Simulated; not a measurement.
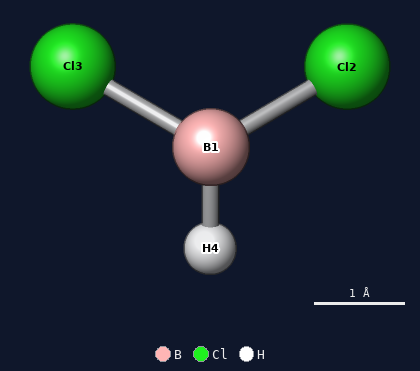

Fig. 1: The structure as given in the input (ball-and-stick view, seen on its broad side; atoms are numbered from 1 in the order of the input).

Run report: BHCl2, geometry relaxation

The run: geometry relaxation of BHCl2. Method and program: RKS PBE0-D4/def2-TZVP.

Figures and captions count atoms from 1; the log counts them from 0 in places.

**Input file**
```yaml
crystal:
  periodic: [false, false, false]
  atoms:
    - {symbol: B, position_ang: [-0.025322, 0.988995, 0.846325]}
    - {symbol: Cl, position_ang: [0.319754, 2.303756, -0.391005]}
    - {symbol: Cl, position_ang: [1.046615, 1.092495, 2.340122]}
    - {symbol: H, position_ang: [-1.189939, 0.910752, 1.122835]}
basis:
  gaussian: {orbitals: def2-TZVP}
hamiltonian: {xc: pbe0, dispersion: d4}
relax: {f_tol: 0.005, max_steps: 200}
```

Run on 8 threads of Arm Neoverse V1, 23 GiB of memory available, shared host.

Command:
```bash
dft run in.yaml --threads 8 --pin off --events-out ev --progress --plain --max-ram 19148MiB
```

**Log**
```
Functional definition: PBE0
  name "PBE0"
  cite "Adamo & Barone, J. Chem. Phys. 110, 6158 (1999) doi:10.1063/1.478522"
  cite "Perdew, Burke & Ernzerhof, Phys. Rev. Lett. 77, 3865 (1996) doi:10.1103/PhysRevLett.77.3865"
  parent pbe
  parameter a = 0.25
  parameter kappa = 0.804
  parameter beta = 0.06672455060314922
  exchange = (1 - a)*pbe_x(kappa = kappa, mu = beta*pi^2/3) + a*exact_x
  correlation = pbe_c(beta = beta)
749 factors; their error is unknown
mean field evaluation 1: about -25730.1704 eV, gradient 1.3e1 eV
mean field evaluation 2: about -25730.4109 eV, gradient 9.7e0 eV
mean field evaluation 4: about -25730.6131 eV, gradient 1.0e0 eV
mean field evaluation 8: about -25730.6900 eV, gradient 1.4e-1 eV
mean field -25730.69004327 eV, -945.5854182021 hartree, gradient 5.6e-5 eV, S^2 0.000000; 0 other end points of the search recorded, 0 dependent functions left out
the calculation of the forces begins
reference -25730.69006874 eV, -945.5854191380 hartree; 20, 20 occupied and 91, 91 virtual orbitals, 749 factors
relax step   1: F+E_penalty+E_count = -25730.75577819 eV  Δ(F+E_penalty+E_count) = +0.000e0 eV  max|allowed force component| = 4.022e0 eV/Å  Δτ_max = 0.0000 Å  (24 SCF iters, accepted)
these checks for a lower state are left out or cut short: starts, cluster_reference, orbital_swaps, neighbouring_geometries, increment
749 factors; their error is unknown
mean field evaluation 16: about -25730.9890 eV, gradient 9.4e0 eV
mean field -25731.37685939 eV, -945.6106582290 hartree, gradient 1.2e-5 eV, S^2 0.000000; 0 other end points of the search recorded, 0 dependent functions left out
the calculation of the forces begins
reference -25731.37688467 eV, -945.6106591580 hartree; 20, 20 occupied and 91, 91 virtual orbitals, 749 factors
relax step   2: F+E_penalty+E_count = -25731.44224900 eV  Δ(F+E_penalty+E_count) = -6.865e-1 eV  max|allowed force component| = 1.574e0 eV/Å  Δτ_max = 0.1999 Å  (33 SCF iters, accepted)
these checks for a lower state are left out or cut short: starts, cluster_reference, orbital_swaps, neighbouring_geometries, increment
749 factors; their error is unknown
mean field -25731.49543309 eV, -945.6150157319 hartree, gradient 1.2e-5 eV, S^2 0.000000; 0 other end points of the search recorded, 0 dependent functions left out
the calculation of the forces begins
reference -25731.49545823 eV, -945.6150166559 hartree; 20, 20 occupied and 91, 91 virtual orbitals, 749 factors
relax step   3: F+E_penalty+E_count = -25731.56108762 eV  Δ(F+E_penalty+E_count) = -1.188e-1 eV  max|allowed force component| = 1.238e0 eV/Å  Δτ_max = 0.1407 Å  (28 SCF iters, accepted)
these checks for a lower state are left out or cut short: starts, cluster_reference, orbital_swaps, neighbouring_geometries, increment
749 factors; their error is unknown
mean field evaluation 32: about -25731.5321 eV, gradient 3.2e-2 eV
mean field -25731.60629064 eV, -945.6190896718 hartree, gradient 1.1e-5 eV, S^2 0.000000; 0 other end points of the search recorded, 0 dependent functions left out
the calculation of the forces begins
reference -25731.60631550 eV, -945.6190905852 hartree; 20, 20 occupied and 91, 91 virtual orbitals, 749 factors
relax step   4: F+E_penalty+E_count = -25731.67256843 eV  Δ(F+E_penalty+E_count) = -1.115e-1 eV  max|allowed force component| = 9.202e-2 eV/Å  Δτ_max = 0.0569 Å  (27 SCF iters, accepted)
these checks for a lower state are left out or cut short: starts, cluster_reference, orbital_swaps, neighbouring_geometries, increment
749 factors; their error is unknown
mean field -25731.60801775 eV, -945.6191531420 hartree, gradient 2.7e-5 eV, S^2 0.000000; 0 other end points of the search recorded, 0 dependent functions left out
the calculation of the forces begins
reference -25731.60804256 eV, -945.6191540539 hartree; 20, 20 occupied and 91, 91 virtual orbitals, 749 factors
relax step   5: F+E_penalty+E_count = -25731.67417808 eV  Δ(F+E_penalty+E_count) = -1.610e-3 eV  max|allowed force component| = 2.955e-2 eV/Å  Δτ_max = 0.0122 Å  (27 SCF iters, accepted)
these checks for a lower state are left out or cut short: starts, cluster_reference, orbital_swaps, neighbouring_geometries, increment
749 factors; their error is unknown
mean field -25731.60804302 eV, -945.6191540707 hartree, gradient 6.8e-5 eV, S^2 0.000000; 0 other end points of the search recorded, 0 dependent functions left out
the calculation of the forces begins
reference -25731.60806783 eV, -945.6191549825 hartree; 20, 20 occupied and 91, 91 virtual orbitals, 749 factors
relax step   6: F+E_penalty+E_count = -25731.67419540 eV  Δ(F+E_penalty+E_count) = -1.732e-5 eV  max|allowed force component| = 4.193e-3 eV/Å  Δτ_max = 0.0007 Å  (19 SCF iters, accepted)
```

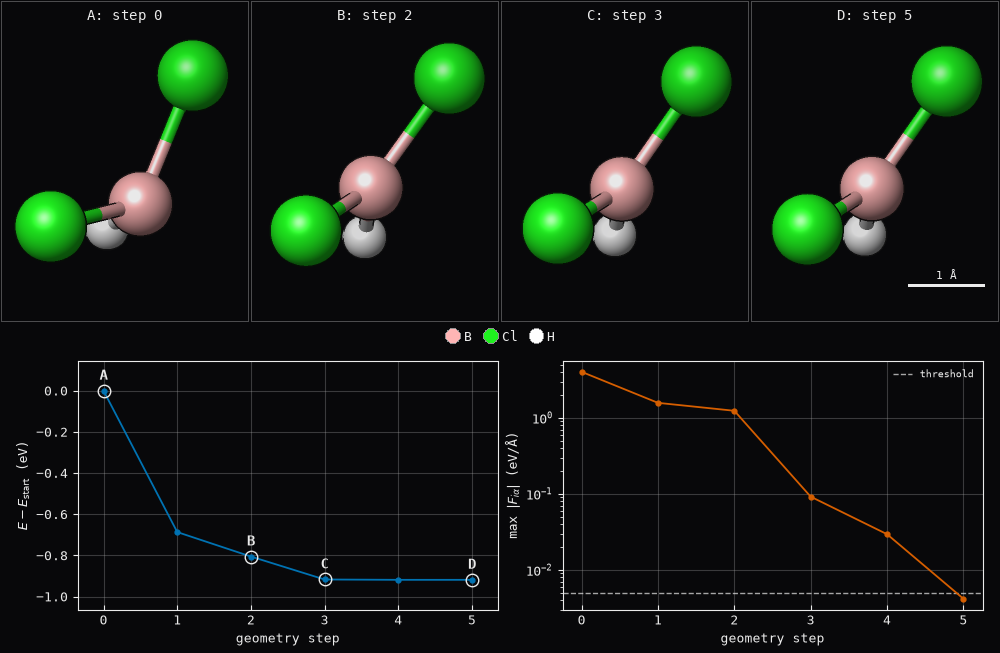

Fig. 2: Frames of the relaxation (ball-and-stick view, seen at a tilt) above the curves, on which the letters mark them (the first geometry is step 0 here and step 1 in the log).

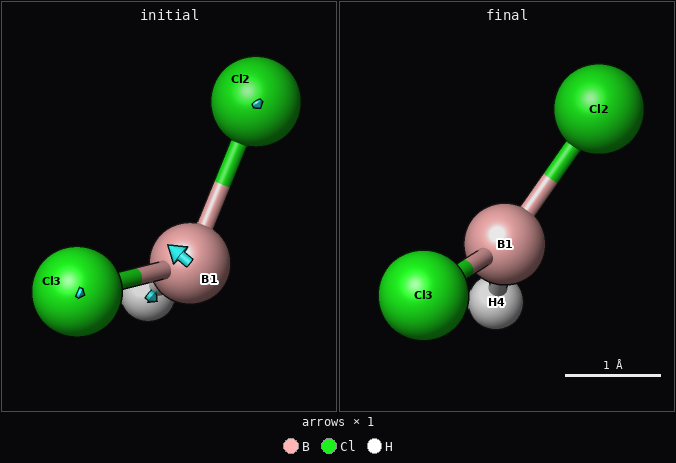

Fig. 3: Before (left) and after (right) the relaxation, at one scale (ball-and-stick view, seen at a tilt). The teal arrows give the displacements, at true length. B1 moves most after the best rigid fit: 0.32 Å. By element the largest moves are B 0.32 Å, H 0.13 Å, Cl 0.10 Å. Distances before and after: B1–Cl2 1.838 → 1.734 Å, B1–H4 1.200 → 1.187 Å. Among the angles that change: Cl2–B1–Cl3 113.4° → 120.7°, Cl3–B1–H4 112.4° → 119.6°, Cl2–B1–H4 112.6° → 119.6°. After 5 geometry steps the energy has fallen by 0.918 eV. The largest force component goes from 4 to 0.0042 eV/Å. (Atoms are counted from 1 in the order of the input.)

```
749 factors; their error is unknown
mean field -25731.60804302 eV, -945.6191540707 hartree, gradient 6.8e-5 eV, S^2 0.000000; 1 other end points of the search recorded, 0 dependent functions left out
the calculation of the forces begins
reference -25731.60806783 eV, -945.6191549825 hartree; 20, 20 occupied and 91, 91 virtual orbitals, 749 factors
Total energy: -25731.67422021 eV, -945.6215860376 hartree
Atom 0 at    -0.083049     1.271361     0.988327 Å, force    -0.004193    -0.001711     0.000767 eV/Å
Atom 1 at     0.345585     2.206733    -0.407309 Å, force     0.000516     0.000591    -0.000899 eV/Å
Atom 2 at     1.057393     1.019408     2.269888 Å, force     0.001036    -0.000029     0.000604 eV/Å
Atom 3 at    -1.168821     0.798496     1.067371 Å, force     0.002641     0.001149    -0.000471 eV/Å
Dipole moment:    -0.085114    -0.037068     0.006166 e Å
```

**Trajectory as extended XYZ (Å, eV, eV/Å), 6 frames, from step=1 to step=6**
```
4
Properties=species:S:1:pos:R:3:forces:R:3 step=1 energy=-25730.75578
B    -0.0253    0.9890    0.8463    0.5363   4.0218   1.6784
Cl    0.3198    2.3038   -0.3910   -0.0533  -1.9325   0.6829
Cl    1.0466    1.0925    2.3401   -0.7140  -0.8622  -1.7538
H    -1.1899    0.9108    1.1228    0.2310  -1.2271  -0.6075
4
Properties=species:S:1:pos:R:3:forces:R:3 step=2 energy=-25731.44225
B    -0.0564    1.1660    0.9339    0.1833   1.5739   0.6729
Cl    0.3433    2.2684   -0.4374   -0.1950  -1.2209   1.0476
Cl    1.0802    1.0403    2.3319   -0.8553  -0.1426  -1.3967
H    -1.2160    0.8214    1.0899    0.8670  -0.2104  -0.3238
4
Properties=species:S:1:pos:R:3:forces:R:3 step=3 energy=-25731.56109
B    -0.0853    1.2886    0.9965   -0.1594  -0.3148  -0.0906
Cl    0.3612    2.2318   -0.4498   -0.2776  -0.5982   1.0426
Cl    1.0941    1.0099    2.3056   -0.8007   0.2664  -0.9104
H    -1.2189    0.7656    1.0659    1.2377   0.6466  -0.0416
4
Properties=species:S:1:pos:R:3:forces:R:3 step=4 energy=-25731.67257
B    -0.0895    1.2696    0.9892   -0.0028  -0.0132  -0.0041
Cl    0.3558    2.2063   -0.3997   -0.0628   0.0131  -0.0616
Cl    1.0630    1.0263    2.2608   -0.0264  -0.0454   0.0713
H    -1.1781    0.7938    1.0679    0.0920   0.0456  -0.0056
4
Properties=species:S:1:pos:R:3:forces:R:3 step=5 energy=-25731.67418
B    -0.0829    1.2715    0.9883   -0.0296  -0.0139   0.0023
Cl    0.3459    2.2067   -0.4069    0.0010   0.0059  -0.0096
Cl    1.0575    1.0197    2.2695    0.0062  -0.0023   0.0091
H    -1.1694    0.7981    1.0674    0.0224   0.0103  -0.0018
4
Properties=species:S:1:pos:R:3:forces:R:3 step=6 energy=-25731.67419
B    -0.0830    1.2714    0.9883   -0.0042  -0.0017   0.0008
Cl    0.3456    2.2067   -0.4073    0.0005   0.0006  -0.0009
Cl    1.0574    1.0194    2.2699    0.0010   0.0000   0.0006
H    -1.1688    0.7985    1.0674    0.0026   0.0011  -0.0005
```

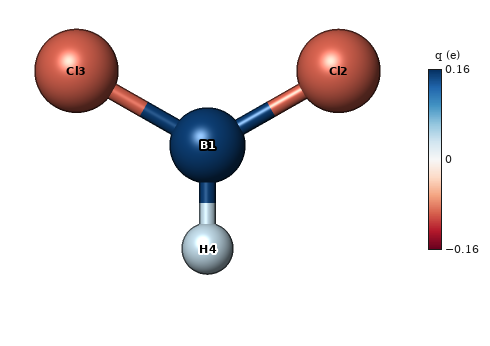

Fig. 4: Mulliken charges, as the colour of each atom (ball-and-stick view, seen on its broad side; atoms are numbered from 1 in the order of the input; Mulliken charges depend strongly on the basis). By element: B +0.15, Cl −0.09 and H +0.04 e.

**Key numbers**

| quantity | value |
| --- | --- |
| outcome | converged |
| total energy | −25731.6742 eV |
| mean-field energy | −25731.6081 eV |
| dispersion energy | −0.0662 eV |
| SCF solution under orbital rotations | stable |
| largest force (length of the vector) at the end | 0.005 eV/Å |
| dipole moment | 0.45 D |
| wall time | 2.8 s (CPU time 18 s) |
| peak memory | 0.54 GiB |
